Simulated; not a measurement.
Consider LiGdO2, space group I4_1/amd.

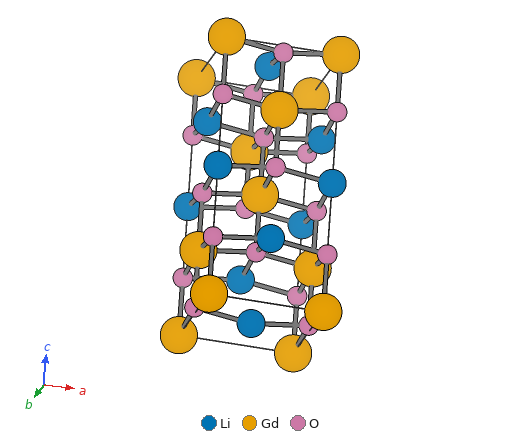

The structure (lithium blue, gadolinium orange, oxygen pink). Some periodic images of atoms are drawn too.

```xyz
8
Lattice="-2.2620 2.2620 5.3124 2.2620 -2.2620 5.3124 2.2620 2.2620 -5.3124" Properties=species:S:1:pos:R:3 pbc="T T T"
Li    0.0000    0.0000    5.3124
Li    2.2620    0.0000    2.6562
Gd    0.0000    0.0000    0.0000
Gd    0.0000    2.2620    2.6562
O     0.0000    0.0000    8.2591
O     0.0000    0.0000    2.3656
O     0.0000    2.2620    5.0218
O     0.0000    2.2620    0.2906
```

Level of theory: PBEsol with U = 7.8 eV on Gd f; plane-wave spin-polarised DFT, collinear, default PAW files, self-consistent single point. Run with cutoff 420 eV, 8×8×8 k-mesh, Fermi-Dirac occupations, smearing width 0.02 eV, search for lower states off, initial order antiferro +-, supercell matrix ([1, 0, 0], [0, 1, 0], [0, 0, 1]), start orbitals atoms, PAW set soft 2, starting moments 0 0 7 -7 0 0 0 0 μB. Functional: PBEsol with U = 7.8 eV on Gd f. The cell is a computed entry of a database, at its computed volume; whether it is the phase that this substance takes at low temperature was not checked, so the results belong to this structure alone. The program's own search for lower states was off in the run that this rests on. The 4f shell is half filled, so it carries no orbital moment to first order.

Predict the site moment.

By Hund's rule a half-filled 4f shell holds seven parallel spins, so Gd carries about 7 μB. Opposed moments of equal size cancel, so the cell has no net moment. Symmetry leaves 3 kinds of site among the 8 atoms, and equivalent atoms carry values of equal size. Of the site moment by atom, the largest in size is 6.85 μB, on Gd3.

Site moment by atom:

```csv
atom,site moment (μB)
Li1,0.00
Li2,0.00
Gd3,6.85
Gd4,-6.85
O5,0.01
O6,0.01
O7,-0.01
O8,-0.01
```

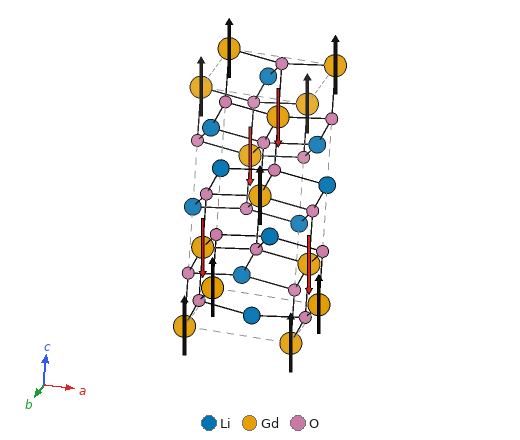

Site moment as arrows, the longest 6.85 μB. Up and down stand for the sign. Arrows give size and sign along the axis of quantisation, drawn up and down the page. The two directions have two colours.

Measured cost: 32 s on 4 threads of Arm Neoverse V1, shared host (SCF, PBEsol+U, spin-polarised, LiGdO2, 8 atoms, k-mesh 8×8×8, cutoff 420 eV).

[Logs and program files are shortened in this print: banners, set-up blocks, solver, clock and traceback lines can be left out without a mark of their own.]

[Logs are printed without paths, hosts, clocks, repeated set-up lines and the standing remarks that a program may print on its own settings, such as how far it seeks lower states.]

[Hosts, paths, dates, database ids (printed as entryN), source tags and the programs' standing remarks are cut or masked in the printed files.]

[Where a cell is said to come from a database of computed structures, the database is the Materials Project.]
